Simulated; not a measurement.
# Bands by layer and vacuum level of bilayer T-TiBr2

Aim: the bands that angle-resolved photoemission would see on bilayer T-TiBr2, and the vacuum level.

Program: an electronic-structure code. Level of theory: DFT, r2SCAN, plane-wave PAW, default files, scalar-relativistic, in the first sound run; inputs show where later runs differ. Results are calculated unless marked as measured.

The database entry behind the starting cell has ideal inner coordinates that were not refined, so it need not match the best structure at ambient conditions.

### 1. The structure

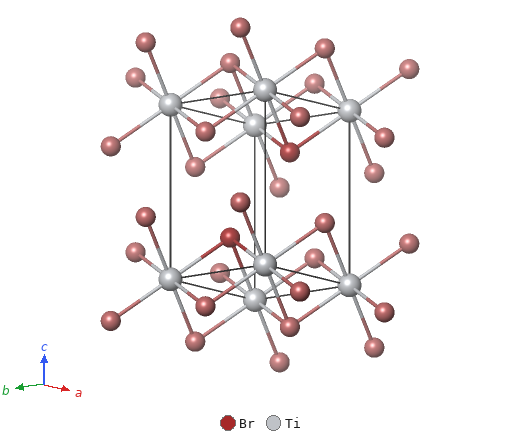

Start, viewed from a free direction; bromine red, titanium light grey. Some periodic images of atoms are drawn too.

### 2. The crystal that the slab is cut from

The crystal itself, as given and without relaxation, is the reference for what the surface changes.

input.yaml reads:

```yaml
crystal:
  lattice:
    - [3.629, 0.0, 0.0]
    - [-1.8145, 3.1428061903, 0.0]
    - [0.0, 0.0, 6.492]
  atoms:
    - { symbol: Br, position: [0.6666666667, 0.3333333333, 0.75] }
    - { symbol: Br, position: [0.3333333333, 0.6666666667, 0.25] }
    - { symbol: Ti, position: [0.0, 0.0, 0.0] }
kpoints:
  mp_grid: { grid: [12, 12, 4] }
scf:
  occupations: { method: fermi_dirac, width: 0.02 }
  n_extra_bands: 12
hamiltonian:
  xc: r2scan
  pseudopotentials: { kind: paw }
output:
  forces: true
  stress: true
  efg: { contact_densities: true }
  dos:
    projected: true
    de: 0.05
    e_range: [-30, 12]
    nscf_kmesh: { grid: [12, 12, 6] }
```

The run is started by

```
$ dft run input.yaml --threads 4 --pin off --max-ram 8192MiB --backend cpu --events-out ev --progress --plain --runs-dir out
```

Numbers of over 12 decimals in the logs are rounded to 6 here.

Log:

```text
scf.n_extra_bands = 12 over 13 filled bands (N_el = 26.0): the run solves 25 bands
Engine: dft, aarch64-unknown-linux-gnu
Pseudopotentials: kind: paw
Pseudopotential: Br, paw, valence charge 7, recommended cutoff 500 eV (meta_gga), Br.paw
Pseudopotential: Ti, paw, valence charge 12, recommended cutoff 500 eV (meta_gga), Ti.paw
Functional definition: r2SCAN
  parameter k0 = 0.174
  parameter k1 = 0.065
  parameter a1 = 4.9479
  exchange = r2scan_x(k0 = k0, k1 = k1, a1 = a1)
  correlation = r2scan_c
Crystal: 3 atoms, lattice volume = 74.043 Å³
Basis set: ecut = 500 eV, 1907 PW (Γ), exchange–correlation on 108×108×192 points (64 copies of the dense FFT grid, shifted against one another)
Bands: 25, of which v1, the nominal top of the filled ones, is band 13 counted from 1 (12 counted from 0)
Symmetry: 12 space group operations
Space group: P-3m1 (ITA 164), of the structure as read, at distance tolerance 4.2e-5 Å
k-points: 69 of 576
Non-local potential: Br, projectors of the file, l = 0: 2, l = 1: 2, l = 2: 2
Non-local potential: Ti, projectors of the file, l = 0: 3, l = 1: 2, l = 2: 3, l = 3: 1
PAW form: soft (Blöchl's): semilocal exchange-correlation on the pseudo side does not see the compensation charge
PAW frozen core: Br, regenerated for the run's functional (the file was generated under x = pbe(κ = 0.804, μ = 0.219515), c = pbe(β = 0.066725))
PAW frozen core: Ti, regenerated for the run's functional (the file was generated under x = pbe(κ = 0.804, μ = 0.219515), c = pbe(β = 0.066725))
PAW one-centre angular grid: Br, 302 points (default); XC on 160 Gauss nodes
PAW one-centre angular grid: Ti, 590 points (default); XC on 160 Gauss nodes
Initial density: superposition of atomic densities (neutral atoms: chi_scale 0, normalization atom), corrected by the library's trained network
Initial wavefunctions: pseudopotential atomic-orbital guess
Functional: x = r2scan, c = r2scan; τ floored in thin density (d = 2e-4 eV/Å³)
SCF iter   1: F=—  HF=-8093.558748 eV  |F-HF|=—  |Δ(HF+E_count)|=         —  Δρ=8.10e-3  dr2=7.70e-2  dr2_τ=2.12e-2  ethr=1.77e-3  ⟨swp⟩=6.6  Hψ=9416  notcnv=0  defer=59
preconditioner: auto → LDOS  [metal: Δε(μ)=0.009 eV  Ē_g=13.197 eV  σ=0.020 eV  W_gap=0.11  n_scr=22 (ndim 8)  ℏωp=18.3 eV  f_vac=0.028  D(μ)=3.63/eV (n_scr^D=36)  β→1.0]
SCF iter   2: F=—  HF=-8093.619034 eV  |F-HF|=—  |Δ(HF+E_count)|=   6.03e-2  Δρ=2.39e-3  dr2=5.70e-3  dr2_τ=7.88e-4  ethr=2.96e-4  ⟨swp⟩=3.0  Hψ=3542  notcnv=0  defer=387
SCF iter   3: F=—  HF=-8093.620245 eV  |F-HF|=—  |Δ(HF+E_count)|=   1.21e-3  Δρ=1.59e-3  dr2=1.65e-3  dr2_τ=6.24e-5  ethr=2.19e-5  ⟨swp⟩=2.0  Hψ=2598  notcnv=0  defer=387
SCF iter   4: F=—  HF=-8093.619902 eV  |F-HF|=—  |Δ(HF+E_count)|=   3.43e-4  Δρ=3.45e-4  dr2=9.35e-5  dr2_τ=5.19e-6  ethr=6.34e-6  ⟨swp⟩=2.0  Hψ=2595  notcnv=0  defer=387
SCF iter   5: F=—  HF=-8093.619942 eV  |F-HF|=—  |Δ(HF+E_count)|=   4.00e-5  Δρ=2.07e-4  dr2=3.48e-5  dr2_τ=1.05e-6  ethr=3.60e-7  ⟨swp⟩=2.1  Hψ=1876  notcnv=0  defer=387
SCF iter   6: F=—  HF=-8093.619936 eV  |F-HF|=—  |Δ(HF+E_count)|=   5.68e-6  Δρ=6.04e-5  dr2=2.57e-6  dr2_τ=4.76e-8  ethr=1.34e-7  ⟨swp⟩=2.1  Hψ=1744  notcnv=0  defer=387
SCF iter   7: F=—  HF=-8093.619937 eV  |F-HF|=—  |Δ(HF+E_count)|=   1.25e-7  Δρ=9.97e-6  dr2=1.01e-7  dr2_τ=4.77e-9  ethr=9.90e-9  ⟨swp⟩=2.0  Hψ=2184  notcnv=0  defer=387
SCF iter   8: F=-8093.619937 eV  HF=-8093.619937 eV  |F-HF|=2.16e-9  |Δ(HF+E_count)|=   5.70e-9  Δρ=2.50e-6  dr2=3.87e-9  dr2_τ=1.15e-10  ethr=3.85e-10  ⟨swp⟩=10.2  Hψ=7852  notcnv=0
SCF 1 converged in 8 iterations: F = -8093.619937 eV  dr2 = 3.87e-9
  greatest PAW one-centre occupation: 1.002 electrons in one spin orbital (limit 2), on the Ti atom at site 2 (counted from 0), in its partial waves of l = 1
NSCF: frozen V_eff on 100 k-points
SCF converged after 8 iterations
Free energy (F): -8093.619937 eV
Harris-Foulkes:  -8093.619937 eV  (|F-HF|=2.16e-9)
Internal energy: -8093.615572 eV  (E = F + TS)
E sigma→0 (E₀):  -8093.617754 eV
Entropy (-TS):   -0.004364 eV (-1.455 meV/atom)
Fermi energy:    8.054182 eV
--- Per-component energies (eV) ---
  E_band       = -262.016694
  E_kinetic    = 540.556224
  E_local      = -1877.597866  (includes V_loc(G=0)·N_el)
  E_nonlocal   = 150.548335
  E_hartree    = 734.150389
  E_xc         = -594.187797
  E_vxc        = -360.866349  (∫ρ·V_xc dr)
  E_paw        = -5598.443473  (= ΣΔE_a)
  E_vpaw       = -203.146615  (= ΣTr[D̂ρ^β])
  E_aug_tail   = 0.000097  (compensation charges beyond the density's cutoff)
  E_vtau       = 20.186874  (kinetic-family band-sum trace: ∫τ·v_τ [+ j·A + Jᵃ·Aᵃ] dr)
  E_ewald      = -1448.071637
  E_core_change = -0.569845  (= ΣΔE_core)
  E_smearing   = -0.004364  (= −TS)
  E_closure    = -0.000000  (closes the sum)
  Σ components = -8093.619937   (vs F -8093.619937, Δ=0.00e0)
--- Forces (eV/Å), atoms counted from 1 ---
  atom   1  Br     0.00000000    -0.00000000     0.22685551
  atom   2  Br     0.00000000     0.00000000    -0.22685551
  atom   3  Ti     0.00000000    -0.00000000     0.00000000
  max |Σ_I F_I| component: 1.16e-18 eV/Å
--- Stress (GPa, compression-positive) ---
       -2.317307      -0.000000       0.000000
        0.000000      -2.317307      -0.000000
        0.000000      -0.000000      -0.758919
  P = ⅓ Tr σ = -1.7978 GPa (-17.978 kbar)
--- PAW observables at the nuclei: V_zz in 10²¹ V/m², potentials from the cell's mean, atoms counted from 1 ---
  atom   1  Br V_zz =    +2.326492   η = 0.0000   by run symmetry: allowed
            electrostatic potential = -4907.902957 V   contact ρ = 292999.478130 e/Å³
  atom   2  Br V_zz =    +2.326492   η = 0.0000   by run symmetry: allowed
            electrostatic potential = -4907.902957 V   contact ρ = 292999.478130 e/Å³
  atom   3  Ti V_zz =    -0.946108   η = 0.0000   by run symmetry: allowed
            electrostatic potential = -2524.952451 V   contact ρ = 56712.459641 e/Å³
--- Band table (eV; the first three rows and the last of 69) ---
  k-point 0: bands = [... 9 lower, 3.9250, 4.4971, 4.4971, 7.8697, 7.9539, 7.9539, 9.5304, 9.5304, ... 8 higher]
  k-point 1: bands = [... 9 lower, 3.3853, 4.4507, 4.4507, 7.9492, 7.9492, 8.0082, 9.5866, 9.5866, ... 8 higher]
  k-point 2: bands = [... 9 lower, 3.4147, 4.4025, 4.4025, 7.9445, 7.9445, 8.0942, 9.6434, 9.6434, ... 8 higher]
  k-point 68: bands = [... 9 lower, 2.1636, 2.9106, 2.9106, 8.4121, 8.4121, 8.6163, 10.0656, 10.0656, ... 8 higher]
```

It took 6.9 s on 4 threads of Arm Neoverse V2, shared host; peak memory 0.6 GiB.

The column dr2 measures how far the density is from self-consistency, as an energy; F and HF (Harris–Foulkes) agree once it is small.

This run has no spin polarisation, although Ti can carry a moment.

Numbers from this step:

```yaml
free_energy: -8093.6199 eV
energy_at_zero_smearing: -8093.6178 eV
smearing_term_ts: 0.004364 eV
fermi_energy: 8.054 eV
symmetry_operations: 12
pressure: -1.798 GPa
zero_of_energy: Fermi level
share_of_occupied_states_in_no_projected_shell: 0.0086 of the occupied states in the window
dos_at_the_fermi_level: 2.949 states/eV/cell
```

Simulated valence spectra by photon energy, shown to 13 eV, since a deeper line would dwarf them at some energies; the 100 % can be that line's tail at the edge; this run's widths, added to any smearing of the DOS itself: Gaussian 0.6 eV, Lorentzian 0.1 eV. Intensity against binding energy, zero at the Fermi level; values in % of the maximum within 13 eV:

```csv
binding energy (eV),21.2 eV,150 eV,1486.7 eV,8047.8 eV
-1,0.412,1.17,0.165,0.137
0,19.7,66.4,4.47,2.20
1,8.67,28.8,2.10,1.15
2,0.564,0.975,0.410,0.399
3,1.14,0.935,1.12,1.13
4,22.7,13.6,23.6,23.5
5,99.6,74.3,99.6,99.6
6,44.6,30.9,45.8,46.4
7,44.9,30.1,48.3,51.1
8,1.48,1.07,1.58,1.67
9,0.383,0.296,0.418,0.469
10,0.205,0.173,0.239,0.295
11,0.130,0.126,0.172,0.243
12,-,0.106,0.148,0.245
```

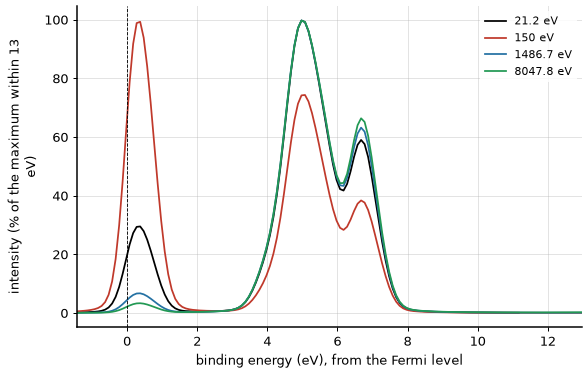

Intensity, plotted against binding energy.

The spectra weight each projected shell by its atomic cross section (Dirac–Hartree–Slater) and angular factor, for linear light with the analyser at 54.7° from the polarisation. Broadening, on top of any smearing of the DOS itself: a Gaussian of 0.6 eV and a Lorentzian of 0.1 eV plus 0 times the binding energy (full widths), Fermi edge at 77 K. Curves are cut 10 eV under the photon energy, above any shell that the free atom's threshold puts out of reach, or at the lower edge of the window: 11.2 eV at 21.2 eV, 19.8 eV at 150 eV, 19.8 eV at 1486.7 eV and 19.8 eV at 8047.8 eV. Dipole terms alone, which is rough above 3 keV; no background, satellites or final-state effects.

Share of each shell in the spectrum's area (%), by photon energy:

```csv
shell,21.2 eV,150 eV,1486.7 eV,8047.8 eV
Br 4s,0.0,18.4,32.6,57.5
Br 4p,82.5,29.3,64.6,41.4
Ti 3d,17.4,51.5,1.9,0.1
```

Cross sections used, in Mb an electron:

```csv
shell,21.2 eV,150 eV,1486.7 eV,8047.8 eV
Br 4s,-,0.046,0.0013,3.9e-5
Br 4p,3.2,0.026,8.7e-4,9.9e-6
Ti 3d,2.5,0.16,9.2e-5,7.8e-8
```

At the Fermi level the DOS is 2.95 states/eV a cell, and on the broadened curves Ti 3d holds 91 % of the total there.

### 3. Relaxation

System of this step: TiBr2. The cell holds 6 atoms: 4 Br and 2 Ti. Its edges and angles: a = 3.629 Å, b = 3.629 Å, c = 24.738 Å, α = 90.0°, β = 90.0°, γ = 120.0°. It derives from TiBr2. How the cell was made: sheets cut from a layered crystal; 2 sheets. Regions: L1, 1 atom (1 Br); L2, 1 atom (1 Ti); L3, 1 atom (1 Br); rest, 3 atoms (2 Br and 1 Ti). Vacuum lies along c.

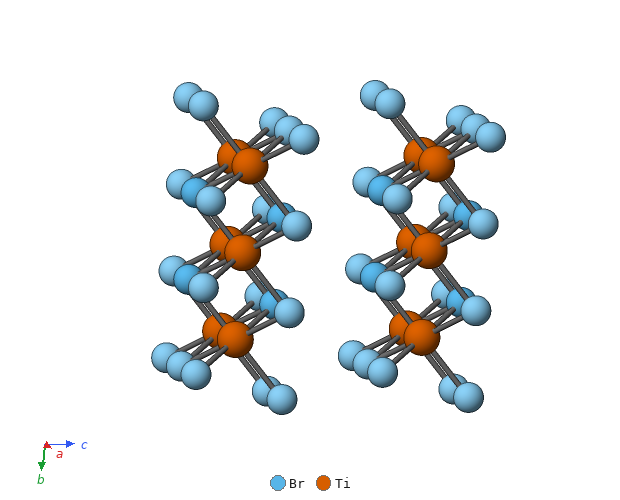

The cell of this step (bromine blue, titanium orange). 1×2×1 cells are drawn. Some periodic images of atoms are drawn too.

The cut or typed positions aren't at rest, and spectra shift with geometry, so the relaxation comes first. A dispersion term is on, which sets the spacing of the sheets.

input.yaml reads:

```yaml
crystal:
  lattice:
    - [3.629, 0.0, 0.0]
    - [-1.8145, 3.14280619, 0.0]
    - [0.0, 0.0, 24.738]
  atoms:
    - { symbol: Br, position: [0.333333333, 0.666666667, 0.696822702] }
    - { symbol: Ti, position: [0.0, 0.0, 0.631215135], spin: -0.6 }
    - { symbol: Br, position: [0.666666667, 0.333333333, 0.565607567] }
    - { symbol: Br, position: [0.333333333, 0.666666667, 0.434392433] }
    - { symbol: Ti, position: [0.0, 0.0, 0.368784865], spin: 0.6 }
    - { symbol: Br, position: [0.666666667, 0.333333333, 0.303177298] }
magnetization:
  spin_polarized: true
kpoints:
  mp_grid: { grid: [6, 6, 1] }
scf:
  occupations: { method: fermi_dirac, width: 0.02 }
  n_extra_bands: 8
hamiltonian:
  xc: r2scan
  pseudopotentials: { kind: paw }
  dispersion: d3bj
output:
  forces: true
  write_potential: true
  volumetric_format: []
relax:
  f_tol: 0.03
  max_steps: 45
```

Log:

```text
Warning: the engine holds no damping parameters fitted to this dispersion correction and functional, so the run takes those fitted to r2scan beside the three-body term, which d3bj leaves out (hamiltonian.dispersion, under Limitations)
[...]
Crystal: 6 atoms, lattice volume = 282.143 Å³
Basis set: ecut = 500 eV, 7291 PW (Γ), exchange–correlation on 108×108×768 points (64 copies of the dense FFT grid, shifted against one another)
Bands: 34, of which v1, the nominal top of the filled ones, is band 26 counted from 1 (25 counted from 0)
Symmetry: 6 space group operations
[...]
k-points: 7 of 36 (time reversal used)
[...]
Starting moments: Σ|m| = 1.2 μB on 2 of 6 sites
Starting magnetic order: antiferromagnet; an inversion exchanges its spin sublattices: spin-degenerate at every k-point
[...]
iter 1 solved again at ethr=1.80e-3 eV; its pass at ethr=3.10e-3 eV (dr2=9.38e-1 eV) is discarded
SCF iter   1: F=—  HF=-16187.795120 eV  |F-HF|=—  |Δ(HF+E_count)|=         —  Δρ=9.96e-3 (↑9.96e-3 ↓9.96e-3)  dr2=1.13e0  dr2_τ=1.45e-2  dr2_m=1.67e-2  M=-0.000 μB ∫|m|=1.242 μB  β_m=0.30  ethr=1.80e-3  ⟨swp⟩=2.9  Hψ=3304  notcnv=0
[...]
spin=Collinear: Resta preconditioning applied to the charge; magnetization (m = ρ↑ − ρ↓) channel mixes plain (no charge-response kernel on spin).
SCF iter   2: F=—  HF=-16187.738311 eV  |F-HF|=—  |Δ(HF+E_count)|=   5.68e-2  Δρ=7.01e-3 (↑7.01e-3 ↓7.01e-3)  dr2=5.40e-1  dr2_τ=4.07e-3  dr2_m=1.86e-2  M=0.000 μB ∫|m|=1.375 μB  β_m=0.30  ethr=1.80e-3  ⟨swp⟩=3.0  Hψ=858  notcnv=0  κ⁻¹=1.0e0(r=1)
[...]
SCF iter  15: F=-16188.831813 eV  HF=-16188.831819 eV  |F-HF|=5.41e-6  |Δ(HF+E_count)|=   4.72e-7  Δρ=1.49e-5 (↑1.05e-5 ↓1.49e-5)  dr2=5.93e-6  dr2_τ=2.30e-8  dr2_m=2.07e-7  M=0.001 μB ∫|m|=4.100 μB  ethr=1.83e-8  ⟨swp⟩=9.1  Hψ=3466  notcnv=0
SCF 1 converged in 15 iterations: F = -16188.831813 eV  dr2 = 5.93e-6
[...]
relax step   1: F+E_penalty+E_count = -16188.83181322 eV  Δ(F+E_penalty+E_count) = +0.000e0 eV  max|allowed force component| = 6.732e-2 eV/Å  Δτ_max = 0.0000 Å  (15 SCF iters, dr2 threshold 2.25e-5 eV, accepted)
[...]
Starting moments: Σ|m| = 1.2 μB on 2 of 6 sites; this step starts from the density that it was given
[...]
SCF iter  11: F=-16188.832239 eV  HF=-16188.832239 eV  |F-HF|=8.16e-8  |Δ(HF+E_count)|=   1.20e-8  Δρ=2.13e-6 (↑1.42e-6 ↓2.13e-6)  dr2=9.52e-8  dr2_τ=3.53e-10  dr2_m=2.69e-9  M=0.000 μB ∫|m|=4.100 μB  ethr=8.78e-11  ⟨swp⟩=7.8  Hψ=2945  notcnv=0
SCF 2 converged in 11 iterations: F = -16188.832239 eV  dr2 = 9.52e-8
[...]
relax step   2: F+E_penalty+E_count = -16188.83223879 eV  Δ(F+E_penalty+E_count) = -4.256e-4 eV  max|allowed force component| = 5.053e-2 eV/Å  Δτ_max = 0.0362 Å  (11 SCF iters, accepted)
SCF iter   1: F=—  HF=-16188.831777 eV  |F-HF|=—  |Δ(HF+E_count)|=         —  Δρ=9.03e-5 (↑9.03e-5 ↓8.99e-5)  dr2=1.66e-4  dr2_τ=3.00e-4  dr2_m=3.06e-6  M=0.000 μB ∫|m|=4.100 μB  β_m=0.30  ethr=2.19e-6  ⟨swp⟩=3.4  Hψ=1236  notcnv=0  defer=32
[...]
SCF iter   8: F=-16188.832743 eV  HF=-16188.832743 eV  |F-HF|=4.34e-8  |Δ(HF+E_count)|=   4.53e-8  Δρ=2.20e-6 (↑2.20e-6 ↓2.00e-6)  dr2=7.00e-8  dr2_τ=3.78e-10  dr2_m=1.70e-9  M=-0.000 μB ∫|m|=4.100 μB  ethr=6.82e-11  ⟨swp⟩=7.1  Hψ=3119  notcnv=0
SCF 3 converged in 8 iterations: F = -16188.832743 eV  dr2 = 7.00e-8
relax step   3: F+E_penalty+E_count = -16188.83274291 eV  Δ(F+E_penalty+E_count) = -5.041e-4 eV  max|allowed force component| = 5.776e-3 eV/Å  Δτ_max = 0.0073 Å  (8 SCF iters, accepted)
NSCF: frozen V_eff on 7 k-points
the band table was solved once a step of the walk had ended and its energy, with any forces and stress, was formed, with the checks that follow a solve (2726 applications of the Hamiltonian). They found nothing against the state; the energy, forces and stress were not computed again (output.eigenvalues in the input reference)
[...]
SCF iter   2: F=-16188.832743 eV  HF=-16188.832743 eV  |F-HF|=1.76e-8  |Δ(HF+E_count)|=   1.12e-8  Δρ=1.74e-6 (↑1.52e-6 ↓1.74e-6)  dr2=3.40e-8  dr2_τ=2.16e-10  dr2_m=1.07e-9  M=0.000 μB ∫|m|=4.100 μB  ethr=2.23e-11  ⟨swp⟩=7.2  Hψ=2822  notcnv=0
SCF 4 converged in 2 iterations: F = -16188.832743 eV  dr2 = 3.40e-8
[...]
WARN: The output density's exchange-correlation potential varies sharply where the density is thin. Do not read a vacuum level from v_tot or v_xc, or from such a field of the output density. On a cell that repeats whose density bears no net charge and no dipole along the vacuum's axis use v_es (v_loc + v_h of the components); under efield.dipole_correction with no amplitude use v_es + v_field, which holds any externa [...]
SCF converged after 2 iterations
Stability not checked: this state was not tested for a lower state beside it, because the mixer in use, unlike msr1, does not test its closes by its own steps (another_mixer; see scf.mixing.algorithm and scf.lower_state_search)
Magnetization: 0.0000 μB (26.0000 up, 26.0000 down)
Absolute magnetization: 4.0982 μB (∫|ρ↑−ρ↓|, with the PAW one-centre terms)
[...]
Per-site moments (μB) at R_I (Å): [(-0.012528, 1.095652), (-1.533200, 1.094579), (-0.012892, 1.094579), (0.012893, 1.094571), (1.533222, 1.094571), (0.012529, 1.095647)]
Free energy (F): -16188.832743 eV
[...]
Internal energy: -16188.823613 eV  (E = F + TS)
E sigma→0 (E₀):  -16188.828178 eV
Entropy (-TS):   -0.009130 eV (-1.522 meV/atom)
Fermi energy:    2.224634 eV
[...]
--- Forces (eV/Å), atoms counted from 1 ---
  atom   1  Br    -0.00000000     0.00000000     0.00174094
  atom   2  Ti     0.00000000     0.00000000     0.00001221
  atom   3  Br     0.00000000    -0.00000000    -0.00556050
  atom   4  Br    -0.00000000     0.00000000     0.00574670
  atom   5  Ti    -0.00000000    -0.00000000    -0.00005697
  atom   6  Br     0.00000000    -0.00000000    -0.00188193
  max |Σ_I F_I| component: 4.42e-7 eV/Å
--- Band table (eV; the first three rows and the last of 14) ---
  k-point 0 ↑: bands = [... 22 lower, -1.0771, -1.0771, 1.4436, 1.4436, 1.8385, 3.5735, 4.0760, 4.0760, ... 4 higher]
  k-point 1 ↑: bands = [... 22 lower, -1.4963, -1.3743, 1.3477, 1.7568, 2.0970, 3.5615, 3.8535, 4.0960, ... 4 higher]
  k-point 2 ↑: bands = [... 22 lower, -1.9783, -1.8396, 0.9991, 2.2212, 2.5609, 3.0841, 4.2068, 4.2654, ... 4 higher]
  k-point 6 ↓: bands = [... 22 lower, -2.6922, -2.6922, 2.0428, 2.0464, 2.4288, 4.3487, 4.3537, 4.3952, ... 4 higher]
--- Relaxed structure (3 steps of the walk, 3 accepted, 0 SCFs on fresh bases) ---
  F+E_penalty+E_count = -16188.83274291 eV   max|allowed force component| = 5.776e-3 eV/Å
  atoms:
    - { symbol: Br, position: [0.333333, 0.666667, 0.697992] }
    - { symbol: Ti, position: [5.937931230776082e-19, 0, 0.632000] }
    - { symbol: Br, position: [0.666667, 0.333333, 0.566179] }
    - { symbol: Br, position: [0.333333, 0.666667, 0.433820] }
    - { symbol: Ti, position: [-5.9369313266941815e-19, 0, 0.368000] }
    - { symbol: Br, position: [0.666667, 0.333333, 0.302009] }
```

Wall time 41 s (4 threads); peak memory 1.2 GiB.

Step by step:

```csv
step,energy less that of the first step (eV),largest force component (eV/Å)
1,0.0000,0.0673
2,-0.0004,0.0505
3,-0.0009,0.0058
```

Forces are held to the 6 operations that the run works with; a distortion that breaks them can't arise in this run.

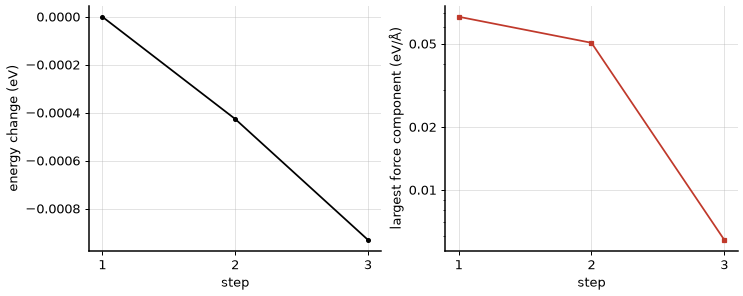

Energy and largest force along the relaxation.

The atoms that moved most (Å):

```csv
atom,dx,dy,dz,length
Br1,0.000,0.000,0.029,0.029
Br6,0.000,0.000,-0.029,0.029
Ti2,0.000,0.000,0.019,0.019
Ti5,0.000,0.000,-0.019,0.019
Br4,0.000,0.000,-0.014,0.014
Br3,0.000,0.000,0.014,0.014
```

Final coordinates:

```cif
data_structure
_symmetry_space_group_name_H-M 'P 1'
_symmetry_Int_Tables_number 1
_cell_length_a 3.6290
_cell_length_b 3.6290
_cell_length_c 24.7380
_cell_angle_alpha 90.000
_cell_angle_beta 90.000
_cell_angle_gamma 120.000
_cell_volume 282.14
loop_
_atom_site_label
_atom_site_type_symbol
_atom_site_fract_x
_atom_site_fract_y
_atom_site_fract_z
_atom_site_occupancy
Br1 Br 0.33333 0.66667 0.69799 1
Ti2 Ti 0.00000 0.00000 0.63200 1
Br3 Br 0.66667 0.33333 0.56618 1
Br4 Br 0.33333 0.66667 0.43382 1
Ti5 Ti 0.00000 0.00000 0.36800 1
Br6 Br 0.66667 0.33333 0.30201 1
```

This step gave:

```yaml
free_energy: -16188.8327 eV
energy_at_zero_smearing: -16188.8282 eV
smearing_term_ts: 0.009130 eV
fermi_energy: 2.225 eV
absolute_magnetization: 4.098 μB
site_moments: -0.01253, -1.533, -0.01289, 0.01289, 1.533, 0.01253 μB
symmetry_operations: 6
work_function_upper_face: 3.962 eV
work_function_lower_face: 3.962 eV
```

(Continued in part 2 of 3.)

[Logs are printed without paths, hosts, clocks, repeated set-up lines and the standing remarks that a program may print on its own settings, such as how far it seeks lower states.]

[Hosts, paths, dates, database ids (printed as entryN), source tags and the programs' standing remarks are cut or masked in the printed files.]

[Maps of the electrostatic potential energy from the program leave out the sawtooth potential of an applied field or a dipole correction, so their vacuum need not be flat; work functions include it.]
